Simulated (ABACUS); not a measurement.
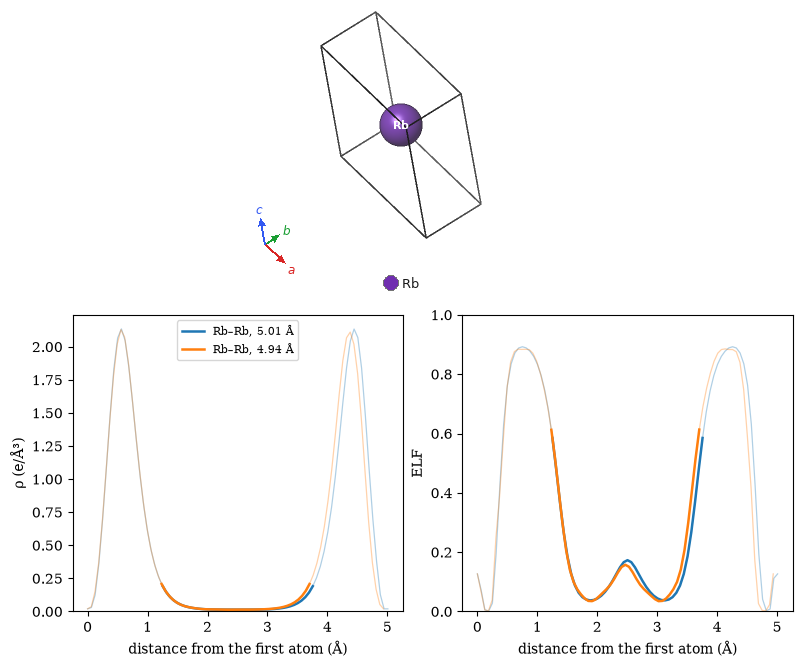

Figure. Rb. Valence pseudo-density and ELF along straight lines between neighbouring atoms. Thin, pale parts lie inside the atomic spheres. The structure is drawn too.

Space group P-1; a structure from a database of computed crystals, not necessarily the ambient phase; changed on purpose from its base cell (cell strained at random at fixed volume).

The calculation used ABACUS, ABACUS Kohn-Sham DFT of a periodic cell, PBE, PseudoDojo NC SR 0.4.1 PBE standard.

In a pseudopotential calculation such maps are meaningful between the atoms, not at the nuclei.

```cif
data_structure
_symmetry_space_group_name_H-M 'P 1'
_symmetry_Int_Tables_number 1
_cell_length_a 4.9359
_cell_length_b 4.9737
_cell_length_c 5.0085
_cell_angle_alpha 111.249
_cell_angle_beta 107.725
_cell_angle_gamma 108.772
_cell_volume 95.35
loop_
_atom_site_label
_atom_site_type_symbol
_atom_site_fract_x
_atom_site_fract_y
_atom_site_fract_z
_atom_site_occupancy
Rb1 Rb 0.50000 0.50000 0.50000 1
```

Compare the contacts.

Rb–Rb (5.01 Å): ρ at the midpoint is about 0.01 e/Å³; the ELF is about 0.15 at the midpoint (no localised pair shows between them).
Rb–Rb (4.94 Å): ρ at the midpoint is about 0.01 e/Å³; the ELF is about 0.15 at the midpoint; no localised pair shows between them.

Time and hardware: the PBE single point behind this needed 24 s on 4 MPI ranks of Intel Xeon Platinum 8488C (Sapphire Rapids). Launch command: `OMP_NUM_THREADS=1 mpirun -np 4 abacus > log`. The host was shared, so the time is rough.
